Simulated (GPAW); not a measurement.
Two runs for the Cl K edge of atom 3 in PdCl2 (P2_1/c). Run A: GPAW, LDA, full core hole (charged cell), 12-atom cell with 6.9 Å between holes, 3×3×3 k points, dipole transitions, Gaussian full width 0.9 eV up to 4 eV, rising linearly to 3.5 eV at 25 eV. Run B has a fault in its input.

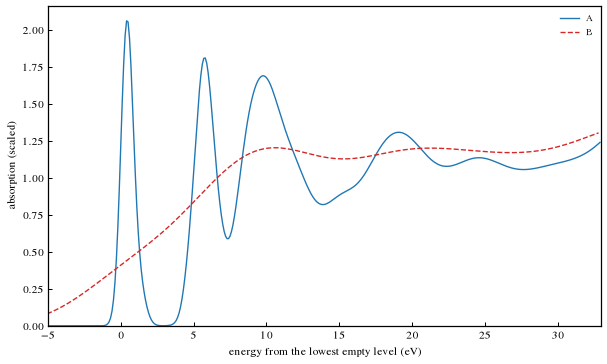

Energy from the lowest empty level; intensity scaled to a mean of 1 over the first 20 eV.

**Question.** What went wrong in run B?

The broadening is far too large. The scaled spectrum changes by 38 % r.m.s. Another feature, at 10.6 eV (1.20), becomes the highest below 16 eV; the one at 0.4 eV is gone. Other settings could leave a like mark; this is the one that was changed.

What the underlying runs cost (GPAW, LDA, PdCl2, cutoff 430 eV), all on 4 MPI ranks of Arm Neoverse V1, shared host:

| run | atoms | k-mesh | spectrum's k-mesh | empty bands | core hole | wall time |
| --- | --- | --- | --- | --- | --- | --- |
| SCF | 6 | 5×6×4 | – | – | – | 41 s |
| core-level spectrum | 12 | 3×3×3 | 3×3×3 | 187 | FCH | 4.8 min |
| core-level spectrum (altered settings) | 12 | 3×3×3 | 3×3×3 | 187 | FCH | 4.8 min |

[Hosts, paths, dates, database ids (printed as entryN), source tags and the programs' standing remarks are cut or masked in the printed files.]

[Lists of maxima count a maximum above −3 eV only where it reaches 4 % of the highest in the window and stands out from its surroundings by 2 % of it (1.5 % where it reaches 55 %); shoulders and weaker maxima are passed over, and of the rest the first, up to two pre-edge ones and the few strongest are named.]
